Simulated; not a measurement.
## Ga_i (8-fold void) in ZnGa2S4 (P-42m), charge +2

How does the lattice of ZnGa2S4 (P-42m) respond to Ga_i (8-fold void) at charge +2, and which states lie at the filling edge? The model is a cell of 56 host atoms with 1 Ga put in.

Main program and level: unnamed code; plane-wave PAW DFT, PBEsol; relaxation and single points of a defect supercell at fixed charge in a uniform background.

**1. Set-up**

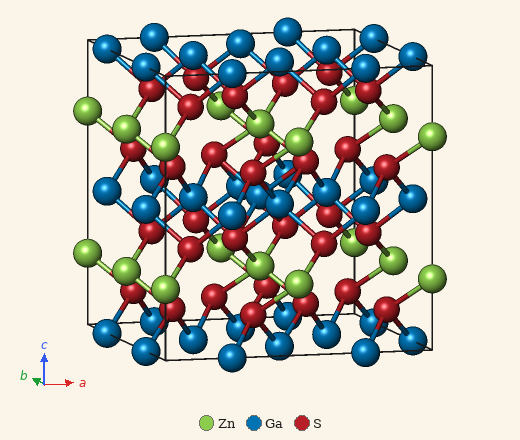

The cell as given, slightly off an axis (zinc green, gallium blue, sulfur red). Some periodic images of atoms are drawn too.

The cell holds 57 atoms: 8 Zn, 17 Ga and 32 S. Cell: a = 10.316 Å, b = 10.316 Å, c = 10.649 Å, α = 90.0°, β = 90.0°, γ = 90.0°. It derives from ZnGa2S4 (space group P-42m). Nearest the centre at fractional (0.000, 1.000, 0.250): Ga57 at 0.00 Å, S20 at 2.38 Å, S5 at 2.38 Å, S35 at 2.38 Å, S46 at 2.38 Å, Ga16 at 2.58 Å, Ga31 at 2.58 Å, Ga3 at 2.58 Å. The cell carries charge +2.

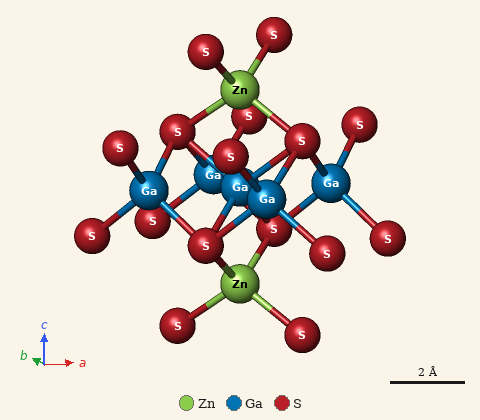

The atoms within 5 Å of the centre.

Coordinates:

```xyz
57
Lattice="10.3158 0.0000 0.0000 0.0000 10.3158 0.0000 0.0000 0.0000 10.6494" Properties=species:S:1:pos:R:3 pbc="T T T"
Zn    0.0000    0.0000    0.0000
Ga    0.0000    2.5790    2.6623
Ga    2.5790    0.0000    2.6623
S     3.7887    3.7887    1.2783
S     1.3692    1.3692    1.2783
S     1.3692    3.7887    4.0464
S     3.7887    1.3692    4.0464
Zn    0.0000    0.0000    5.3247
Ga    0.0000    2.5790    7.9870
Ga    2.5790    0.0000    7.9870
S     3.7887    3.7887    6.6030
S     1.3692    1.3692    6.6030
S     1.3692    3.7887    9.3710
S     3.7887    1.3692    9.3710
Zn    0.0000    5.1579    0.0000
Ga    0.0000    7.7369    2.6623
Ga    2.5790    5.1579    2.6623
S     3.7887    8.9466    1.2783
S     1.3692    6.5271    1.2783
S     1.3692    8.9466    4.0464
S     3.7887    6.5271    4.0464
Zn    0.0000    5.1579    5.3247
Ga    0.0000    7.7369    7.9870
Ga    2.5790    5.1579    7.9870
S     3.7887    8.9466    6.6030
S     1.3692    6.5271    6.6030
S     1.3692    8.9466    9.3710
S     3.7887    6.5271    9.3710
Zn    5.1579    0.0000    0.0000
Ga    5.1579    2.5790    2.6623
Ga    7.7369    0.0000    2.6623
S     8.9466    3.7887    1.2783
S     6.5271    1.3692    1.2783
S     6.5271    3.7887    4.0464
S     8.9466    1.3692    4.0464
Zn    5.1579    0.0000    5.3247
Ga    5.1579    2.5790    7.9870
Ga    7.7369    0.0000    7.9870
S     8.9466    3.7887    6.6030
S     6.5271    1.3692    6.6030
S     6.5271    3.7887    9.3710
S     8.9466    1.3692    9.3710
Zn    5.1579    5.1579    0.0000
Ga    5.1579    7.7369    2.6623
Ga    7.7369    5.1579    2.6623
S     8.9466    8.9466    1.2783
S     6.5271    6.5271    1.2783
S     6.5271    8.9466    4.0464
S     8.9466    6.5271    4.0464
Zn    5.1579    5.1579    5.3247
Ga    5.1579    7.7369    7.9870
Ga    7.7369    5.1579    7.9870
S     8.9466    8.9466    6.6030
S     6.5271    6.5271    6.6030
S     6.5271    8.9466    9.3710
S     8.9466    6.5271    9.3710
Ga    0.0000   10.3158    2.6623
```

The host's dielectric constants go in as inputs: (6.37, 6.37, 6.30) for the electrons alone, (9.81, 9.81, 9.20) with the ions, computed on the host (DFPT, PBEsol).

The cell's shortest repeat is 10.3 Å.

Spin is on, and the cell's moment is fixed at 1 μB.

**2. Geometry, PBEsol**

Each atom starts 0.05 Å or so off its site in a random direction: a symmetric start keeps its symmetry, and would miss off-centre moves and Jahn–Teller distortions. Forces are taken at one point at (¼, ¼, ¼). The cell holds 2 electrons fewer than the neutral one, with a uniform background that keeps it neutral on the whole. The electron count is odd, so at least one spin is unpaired; this run locks the moment at 1 μB.

Contents of qp2_M1.relax/input.yaml:

```yaml
crystal:
  lattice:
    - [5.15790127, 0.0, 0.0]
    - [0.0, 5.15790127, 0.0]
    - [0.0, 0.0, 5.32468089]
  atoms:
    - { symbol: Zn, position: [0.0, 0.0, 0.0] }
    - { symbol: Ga, position: [0.0, 0.5, 0.5] }
    - { symbol: Ga, position: [0.5, 0.0, 0.5] }
    - { symbol: S, position: [0.73454701, 0.73454701, 0.24007607] }
    - { symbol: S, position: [0.26545299, 0.26545299, 0.24007607] }
    - { symbol: S, position: [0.26545299, 0.73454701, 0.75992393] }
    - { symbol: S, position: [0.73454701, 0.26545299, 0.75992393] }
  supercell: [2, 2, 2]
  defects: [{ interstitial: { symbol: Ga, position: [0.0, 1.0, 0.25] } }]
total_charge: 2
basis:
  ecutwfc: 420
  xc_grid: 2
hamiltonian:
  xc: pbesol
kpoints:
  mp_grid: { grid: [1, 1, 1], shift: [0.25, 0.25, 0.25] }
magnetization:
  spin_polarized: true
  initial_magnetization: 1
  spin_locking: { lock_magnetization: hard }
scf:
  occupations: { method: fixed }
  max_iter: 60
output:
  forces: true
  charged_corrections: { epsilon: [6.37, 6.37, 6.3], static_epsilon: [9.81, 9.81, 9.2] }
relax:
  f_tol: 0.02
  max_steps: 80
  random_displacement: { amplitude: 0.05, seed: 8793 }
checkpoint:
  write: "../qp2_M1.relax.run"
  compress: false
  write_wavefunctions: true
  write_every: 100000
```

Launch:

```
dft run input.yaml --threads 4 --pin off --max-ram 6594MiB --backend cpu --events-out ev --progress --plain --runs-dir out
```

Numbers of over 12 decimals in the logs are rounded to 6 here.

Log:

```text
[... repeated set-up lines and file paths are left out, and long positions are rounded to six places ...]
Engine: dft, x86_64-unknown-linux-gnu
Pseudopotentials: kind: paw
Pseudopotential: Zn, paw, valence charge 12, recommended cutoff 420 eV (normal), Zn.paw
Pseudopotential: Ga, paw, valence charge 13, recommended cutoff 420 eV (normal), Ga.paw
Pseudopotential: S, paw, valence charge 6, recommended cutoff 420 eV (normal), S.paw
Functional definition: PBEsol
  exchange = pbesol_x
  correlation = pbesol_c
Crystal: 57 atoms, lattice volume = 1133.260 Å³
Basis set: ecut = 420 eV, 22207 PW (Γ), exchange–correlation on 144×144×144 points (8 copies of the dense FFT grid, shifted against one another)
Bands: 311, of which v1, the nominal top of the filled ones, is band 254 counted from 1 (253 counted from 0)
Symmetry: 1 space group operations
k-points: 1
Non-local potential: Zn, projectors of the file, l = 0: 2, l = 1: 2, l = 2: 3, l = 3: 1
Non-local potential: Ga, projectors of the file, l = 0: 2, l = 1: 2, l = 2: 3, l = 3: 1
Non-local potential: S, projectors of the file, l = 0: 2, l = 1: 2, l = 2: 2
PAW form: soft (Blöchl's): semilocal exchange-correlation on the pseudo side does not see the compensation charge
PAW frozen core: Zn, regenerated for the run's functional, and the local potential with it (the file was generated under x = pbe(κ = 0.804, μ = 0.219515), c = pbe(β = 0.066725))
PAW frozen core: Ga, regenerated for the run's functional, and the local potential with it (the file was generated under x = pbe(κ = 0.804, μ = 0.219515), c = pbe(β = 0.066725))
PAW frozen core: S, regenerated for the run's functional, and the local potential with it (the file was generated under x = pbe(κ = 0.804, μ = 0.219515), c = pbe(β = 0.066725))
PAW one-centre angular grid: Zn, 590 points (default); XC on 64 Gauss nodes
PAW one-centre angular grid: Ga, 590 points (default); XC on 64 Gauss nodes
PAW one-centre angular grid: S, 110 points (default); XC on 64 Gauss nodes
Initial density: superposition of atomic densities (chi_scale 0.1, normalization cell, long waves kept (reshape's long-wave potential 0.05 eV rms))
Starting moments: Σ|m| = 1 μB on 57 of 57 sites
Initial wavefunctions: pseudopotential atomic-orbital guess
Functional: x = pbesol(κ = 0.804, μ = 0.123457), c = pbesol(β = 0.046)
SCF iter   1: F=—  HF=-118253.624009 eV  |F-HF|=—  |Δ(HF+E_count)|=         —  Δρ=1.89e-2 (↑1.82e-2 ↓1.89e-2)  dr2=1.63e1  dr2_m=8.28e-2  M=1.000 μB ∫|m|=1.071 μB  β_m=0.30  ethr=3.10e-3  ⟨swp⟩=4.0  Hψ=1920  notcnv=0  defer=98
preconditioner: auto → Resta (q_TF=auto, 2.386 Å⁻¹)  ε∞=4.7  [insulator: Δε(μ)=0.482 eV  Ē_g=12.864 eV  n_scr=252 (ndim 8)  ℏωp=24.8 eV  f_vac=0.000  ε∞_Penn≈4.7]
spin=Collinear: Resta preconditioning applied to the charge; magnetization (m = ρ↑ − ρ↓) channel mixes plain (no charge-response kernel on spin).
SCF iter   2: F=—  HF=-118251.017434 eV  |F-HF|=—  |Δ(HF+E_count)|=    2.61e0  Δρ=1.38e-2 (↑1.32e-2 ↓1.38e-2)  dr2=7.81e0  dr2_m=4.35e-2  M=1.000 μB ∫|m|=1.077 μB  β_m=0.61  ethr=3.10e-3  ⟨swp⟩=1.0  Hψ=678  notcnv=0  defer=100
SCF iter   3: F=—  HF=-118249.164753 eV  |F-HF|=—  |Δ(HF+E_count)|=    1.85e0  Δρ=2.79e-3 (↑2.79e-3 ↓2.74e-3)  dr2=3.06e-1  dr2_m=9.06e-4  M=1.000 μB ∫|m|=1.111 μB  β_m=0.59  ethr=1.54e-3  ⟨swp⟩=2.5  Hψ=856  notcnv=0  defer=111
SCF iter   4: F=—  HF=-118249.082705 eV  |F-HF|=—  |Δ(HF+E_count)|=   8.20e-2  Δρ=1.22e-3 (↑1.22e-3 ↓1.22e-3)  dr2=6.82e-2  dr2_m=5.14e-5  M=1.000 μB ∫|m|=1.118 μB  β_m=0.62  ethr=6.04e-5  ⟨swp⟩=2.0  Hψ=1195  notcnv=0  defer=110
SCF iter   5: F=—  HF=-118249.090637 eV  |F-HF|=—  |Δ(HF+E_count)|=   7.93e-3  Δρ=5.54e-4 (↑5.48e-4 ↓5.54e-4)  dr2=1.19e-2  dr2_m=6.87e-6  M=1.000 μB ∫|m|=1.121 μB  β_m=0.61  ethr=1.34e-5  ⟨swp⟩=2.0  Hψ=799  notcnv=0  defer=111
SCF iter   6: F=—  HF=-118249.093149 eV  |F-HF|=—  |Δ(HF+E_count)|=   2.51e-3  Δρ=2.63e-4 (↑2.61e-4 ↓2.63e-4)  dr2=2.90e-3  dr2_m=4.03e-6  M=1.000 μB ∫|m|=1.122 μB  β_m=0.66  ethr=2.35e-6  ⟨swp⟩=2.0  Hψ=1021  notcnv=0  defer=111
SCF iter   7: F=—  HF=-118249.095518 eV  |F-HF|=—  |Δ(HF+E_count)|=   2.37e-3  Δρ=8.08e-5 (↑7.98e-5 ↓8.08e-5)  dr2=3.04e-4  dr2_m=3.75e-7  M=1.000 μB ∫|m|=1.122 μB  β_m=0.77  ethr=5.72e-7  ⟨swp⟩=3.0  Hψ=1111  notcnv=0  defer=111
SCF iter   8: F=—  HF=-118249.095874 eV  |F-HF|=—  |Δ(HF+E_count)|=   3.56e-4  Δρ=1.84e-5 (↑1.84e-5 ↓1.79e-5)  dr2=1.40e-5  dr2_m=2.04e-8  M=1.000 μB ∫|m|=1.121 μB  β_m=0.83  ethr=5.99e-8  ⟨swp⟩=2.0  Hψ=1013  notcnv=0  defer=111
SCF iter   9: F=-118249.095880 eV  HF=-118249.095891 eV  |F-HF|=1.07e-5  |Δ(HF+E_count)|=   1.73e-5  Δρ=1.46e-5 (↑1.45e-5 ↓1.46e-5)  dr2=6.29e-6  dr2_m=1.50e-9  M=1.000 μB ∫|m|=1.121 μB  ethr=1.97e-9  ⟨swp⟩=4.0  Hψ=1899  notcnv=0
SCF 1 converged in 9 iterations: F = -118249.095880 eV  dr2 = 6.29e-6
  greatest PAW one-centre occupation: 0.995 electrons in one spin orbital (limit 2), on the Ga atom at site 15 (counted from 0), in its partial waves of l = 2
relax step   1: F+E_penalty+E_count = -118249.09588040 eV  Δ(F+E_penalty+E_count) = +0.000e0 eV  max|allowed force component| = 3.492e0 eV/Å  Δτ_max = 0.0000 Å  (9 SCF iters, dr2 threshold 1.00e-5 eV, accepted)
[... the SCF cycles and remarks between the steps are left out from here to the last step ...]
relax step   2: F+E_penalty+E_count = -118250.88555625 eV  Δ(F+E_penalty+E_count) = -1.790e0 eV  max|allowed force component| = 1.445e0 eV/Å  Δτ_max = 0.1695 Å  (6 SCF iters, dr2 threshold 1.00e-4 eV, accepted)
relax step   3: F+E_penalty+E_count = -118251.51327231 eV  Δ(F+E_penalty+E_count) = -6.277e-1 eV  max|allowed force component| = 3.921e-1 eV/Å  Δτ_max = 0.1772 Å  (6 SCF iters, dr2 threshold 1.00e-4 eV, accepted)
relax step   4: F+E_penalty+E_count = -118251.60550748 eV  Δ(F+E_penalty+E_count) = -9.224e-2 eV  max|allowed force component| = 1.409e-1 eV/Å  Δτ_max = 0.1014 Å  (6 SCF iters, dr2 threshold 1.13e-5 eV, accepted)
relax step   5: F+E_penalty+E_count = -118251.55315627 eV  Δ(F+E_penalty+E_count) = +5.235e-2 eV  max|allowed force component| = 1.995e-1 eV/Å  Δτ_max = 0.2000 Å  (8 SCF iters, dr2 threshold 1.46e-6 eV, rejected (line search))
relax step   6: F+E_penalty+E_count = -118251.63199620 eV  Δ(F+E_penalty+E_count) = -2.649e-2 eV  max|allowed force component| = 3.859e-2 eV/Å  Δτ_max = 0.0603 Å  (9 SCF iters, accepted)
relax step   7: F+E_penalty+E_count = -118251.63400406 eV  Δ(F+E_penalty+E_count) = -2.008e-3 eV  max|allowed force component| = 2.757e-2 eV/Å  Δτ_max = 0.0123 Å  (7 SCF iters, accepted)
SCF iter   1: F=—  HF=-118251.634067 eV  |F-HF|=—  |Δ(HF+E_count)|=         —  Δρ=1.10e-4 (↑9.63e-5 ↓1.10e-4)  dr2=2.38e-4  dr2_m=3.17e-6  M=1.000 μB ∫|m|=1.142 μB  β_m=0.30  ethr=4.88e-7  ⟨swp⟩=5.0  Hψ=1408  notcnv=0  defer=111
SCF iter   2: F=—  HF=-118251.634042 eV  |F-HF|=—  |Δ(HF+E_count)|=   2.46e-5  Δρ=7.83e-5 (↑6.92e-5 ↓7.83e-5)  dr2=1.20e-4  dr2_m=1.63e-6  M=1.000 μB ∫|m|=1.142 μB  β_m=0.65  ethr=4.70e-8  ⟨swp⟩=1.0  Hψ=678  notcnv=0  defer=111
SCF iter   3: F=—  HF=-118251.634020 eV  |F-HF|=—  |Δ(HF+E_count)|=   2.24e-5  Δρ=7.29e-6 (↑7.29e-6 ↓7.03e-6)  dr2=2.29e-6  dr2_m=1.57e-8  M=1.000 μB ∫|m|=1.142 μB  β_m=0.72  ethr=2.37e-8  ⟨swp⟩=2.0  Hψ=810  notcnv=0  defer=106
SCF iter   4: F=—  HF=-118251.634470 eV  |F-HF|=—  |Δ(HF+E_count)|=   4.50e-4  Δρ=3.51e-6 (↑3.43e-6 ↓3.51e-6)  dr2=4.96e-7  dr2_m=2.70e-9  M=1.000 μB ∫|m|=1.142 μB  β_m=0.66  ethr=4.51e-10  ⟨swp⟩=2.0  Hψ=1023  notcnv=0  defer=106
SCF iter   5: F=-118251.634469 eV  HF=-118251.634469 eV  |F-HF|=4.76e-8  |Δ(HF+E_count)|=   1.62e-7  Δρ=1.51e-6 (↑1.50e-6 ↓1.51e-6)  dr2=8.98e-8  dr2_m=3.74e-10  M=1.000 μB ∫|m|=1.142 μB  ethr=1.97e-11  ⟨swp⟩=2.0  Hψ=2079  notcnv=0
SCF 8 converged in 5 iterations: F = -118251.634469 eV  dr2 = 8.98e-8
relax step   8: F+E_penalty+E_count = -118251.63446939 eV  Δ(F+E_penalty+E_count) = -4.653e-4 eV  max|allowed force component| = 1.135e-2 eV/Å  Δτ_max = 0.0039 Å  (5 SCF iters, accepted)
NSCF: frozen V_eff on 1 k-points
the band table was solved once a step of the walk had ended and its energy, with any forces and stress, was formed, with the checks that follow a solve (2535 applications of the Hamiltonian). They found nothing against the state; [...]
SCF converged after 5 iterations
Magnetization: 1.0000 μB (254.0000 up, 253.0000 down)
Absolute magnetization: 1.0893 μB (∫|ρ↑−ρ↓|, with the PAW one-centre terms)
Spin contamination: 0.0006 ħ² per cell (⟨S²⟩ above its minimum at these occupations)
Per-site moments (μB) at R_I (Å): [(0.00881607, 0.924073), (0.020335, 0.921397), (0.020627, 0.921187), [... 54 left out ...]
Free energy (F): -118251.634469 eV
Harris-Foulkes:  -118251.634469 eV  (|F-HF|=4.76e-8)
Internal energy: -118251.634469 eV  (E = F + TS)
E sigma→0 (E₀):  -118251.634469 eV
Fermi energy:    8.097153 (↑ 8.097153, ↓ 5.880403) eV
--- Per-component energies (eV) ---
  E_band       = -1204.375864
  E_kinetic    = 6411.572830
  E_local      = -57678.019591  (includes V_loc(G=0)·N_el)
  E_nonlocal   = 13109.702638
  E_hartree    = 25748.947693
  E_xc         = -5303.314064
  E_vxc        = -4175.320499  (∫ρ·V_xc dr)
  E_paw        = -66192.084176  (= ΣΔE_a)
  E_vpaw       = -10370.213884  (= ΣTr[D̂ρ^β])
  E_aug_tail   = -0.004881  (compensation charges beyond the density's cutoff)
  E_ewald      = -34371.466759
  E_core_change = 23.031840  (= ΣΔE_core)
  E_smearing   = -0.000000  (= −TS)
  E_closure    = -0.000000  (closes the sum)
  E_deformation_potential = 25.444946  (in the stress; not in F)
  Σ components = -118251.634469   (vs F -118251.634469, Δ=0.00e0)
--- Forces (eV/Å), atoms counted from 1 ---
  atom   1  Zn    -0.00698101    -0.01046270    -0.01134584
  atom   2  Ga     0.00084729    -0.00547443     0.00391838
  atom   3  Ga    -0.00626873     0.00050682    -0.00418984
  [... 1 atom left out ...]
  atom   5  S      0.00695161     0.00529431     0.00364855
  [... 2 atoms left out ...]
  atom   8  Zn    -0.00087648    -0.00025058    -0.00675324
  [... 7 atoms left out ...]
  atom  16  Ga     0.00183033     0.00424720    -0.00058285
  [... 3 atoms left out ...]
  atom  20  S      0.00056899    -0.00088668     0.00671545
  [... 10 atoms left out ...]
  atom  31  Ga     0.00032142    -0.00323599    -0.00696984
  [... 3 atoms left out ...]
  atom  35  S      0.00295616     0.00392427     0.00692255
  [... 10 atoms left out ...]
  atom  46  S     -0.00126529    -0.00263148     0.00125762
  [... 10 atoms left out ...]
  atom  57  Ga     0.00010253     0.00312351    -0.00963576
  max |Σ_I F_I| component: 1.61e-5 eV/Å
--- Charged-cell corrections in eV (Makov–Payne, q = +2.000 e, ε = [9.810, 9.810, 9.200]) ---
  F (periodic)     = -118251.634469  (uncorrected; the corrections below are reported, never added to it)
  E_corr1          = +0.815074  (monopole, q²α_M/2ε̄L, of the cell on which ε is isotropic)
  F Makov-Payne    = -118250.819395  (F + E_corr1; no measured alignment; for a localised charge, not one spread in a band: unchecked)
  no potential alignment in this run, which stands beside a crystal: run the host's input off dft write-host-input, and read the two finished runs by dft place-levels (neither reads a slab, a wire or a sheet, whose cell leaves a vacuum)
--- Band table (eV) ---
  k-point 0 ↑: bands = ["-9.0007", "-8.9404", "-8.9345", "-8.7750", [... 303 left out ...] "12.1841", "12.2438", "12.2647", "12.3098"]
  k-point 0 ↓: bands = ["-8.9792", "-8.9191", "-8.9074", "-8.7621", [... 303 left out ...] "12.2022", "12.2705", "12.2844", "12.3335"]
--- Relaxed structure (8 steps of the walk, 7 accepted, 0 SCFs on fresh bases) ---
  F+E_penalty+E_count = -118251.63446939 eV   max|allowed force component| = 1.135e-2 eV/Å
  atoms:
    - { symbol: Zn, position: [-0.000394, -0.000138, -0.025015] }
    - { symbol: Ga, position: [-4.246961329136495e-6, 0.280698, 0.251302] }
    - { symbol: Ga, position: [0.280850, 1.1335025967198487e-5, 0.251678] }
    [... 1 atom left out ...]
    - { symbol: S, position: [0.127189, 0.127152, 0.128980] }
    [... 2 atoms left out ...]
    - { symbol: Zn, position: [0.001046, 0.000695, 0.527029] }
    [... 7 atoms left out ...]
    - { symbol: Ga, position: [0.000227, 0.716285, 0.244900] }
    [... 3 atoms left out ...]
    - { symbol: S, position: [0.127944, 0.871494, 0.372104] }
    [... 10 atoms left out ...]
    - { symbol: Ga, position: [0.716585, 0.000599, 0.245273] }
    [... 3 atoms left out ...]
    - { symbol: S, position: [0.871655, 0.127839, 0.372152] }
    [... 10 atoms left out ...]
    - { symbol: S, position: [0.870787, 0.871100, 0.125176] }
    [... 10 atoms left out ...]
    - { symbol: Ga, position: [-0.002364, -0.002572, 0.249913] }
```

It took 2.4 min on 4 threads of Intel Xeon Platinum 8488C (Sapphire Rapids), shared host; peak memory 3.8 GiB; 9.4 min of CPU time.

Relaxation path:

| step | energy less that of the first step (eV) | largest force component (eV/Å) |
| --- | --- | --- |
| 1 | 0.0000 | 3.4919 |
| 2 | -1.7897 | 1.4455 |
| 3 | -2.4174 | 0.3921 |
| 4 | -2.5096 | 0.1409 |
| 5 | -2.4573 | 0.1995 |
| 6 | -2.5361 | 0.0386 |
| 7 | -2.5381 | 0.0276 |
| 8 | -2.5386 | 0.0113 |

Relaxation step 5 was tried and not accepted.

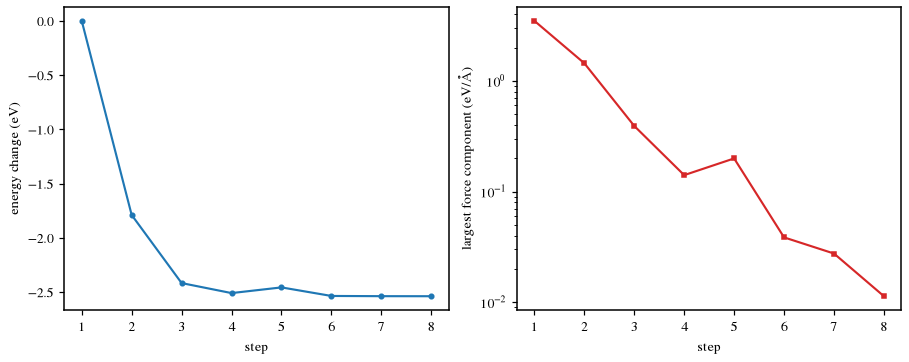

Energy and largest force along the relaxation.

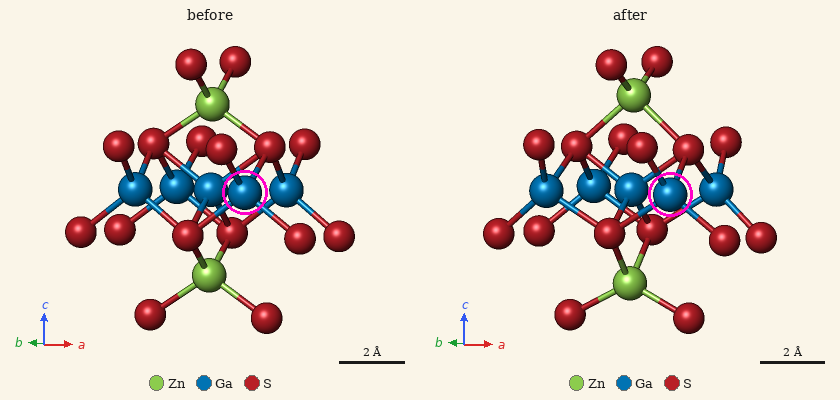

Before and after: the atoms that start within 5 Å of the centre. Ga16, which moves most, is ringed if it is among them.

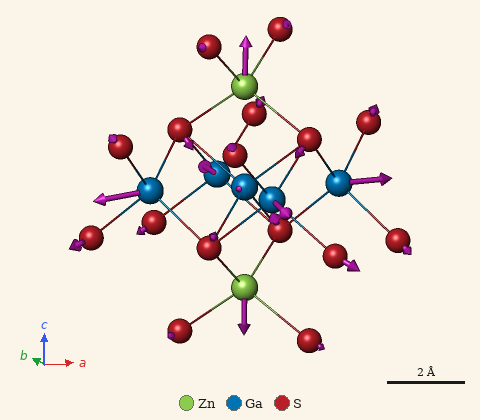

Displacements in the relaxation from the typed sites near the centre, exaggerated; the longest in the cell stands for 0.35 Å.

The atoms that moved most (Å, from the sites as typed, ahead of the random displacement):

| atom | dx | dy | dz | length |
| --- | --- | --- | --- | --- |
| Ga16 | 0.002 | -0.348 | -0.055 | 0.352 |
| Ga31 | -0.345 | 0.006 | -0.051 | 0.349 |
| Ga3 | 0.318 | 0.000 | 0.017 | 0.319 |
| Ga2 | 0.000 | 0.317 | 0.013 | 0.317 |
| Zn8 | 0.011 | 0.007 | 0.287 | 0.287 |
| Zn1 | -0.004 | -0.001 | -0.267 | 0.267 |
| S19 | 0.099 | -0.085 | -0.065 | 0.146 |
| S33 | -0.083 | 0.098 | -0.065 | 0.143 |

The largest force component ends at 0.0113 eV/Å, within the tolerance of 0.02 eV/Å. The energy fell by 2.54 eV, counted from the randomly displaced start.

Neighbours of Ga57 at the end:

| atom | distance (Å) |
| --- | --- |
| S46 | 2.275 |
| S20 | 2.278 |
| S35 | 2.279 |
| S5 | 2.288 |
| Ga31 | 2.900 |
| Ga16 | 2.901 |
| Ga3 | 2.922 |
| Ga2 | 2.922 |
| Zn1 | 2.928 |
| Zn8 | 2.952 |

(Part 1 of 2 ends here.)

[Logs are printed without paths, hosts, clocks, repeated set-up lines and the standing remarks that a program may print on its own settings, such as how far it seeks lower states.]

[Hosts, paths, dates, database ids (printed as entryN), source tags and the programs' standing remarks are cut or masked in the printed files.]

[A defect's name tells the site on which it was built; relaxed atoms can leave that site.]

[For some hosts the program warned that the k-mesh of the response run may be too coarse for force constants and the static dielectric constant; such warnings are not shown here.]
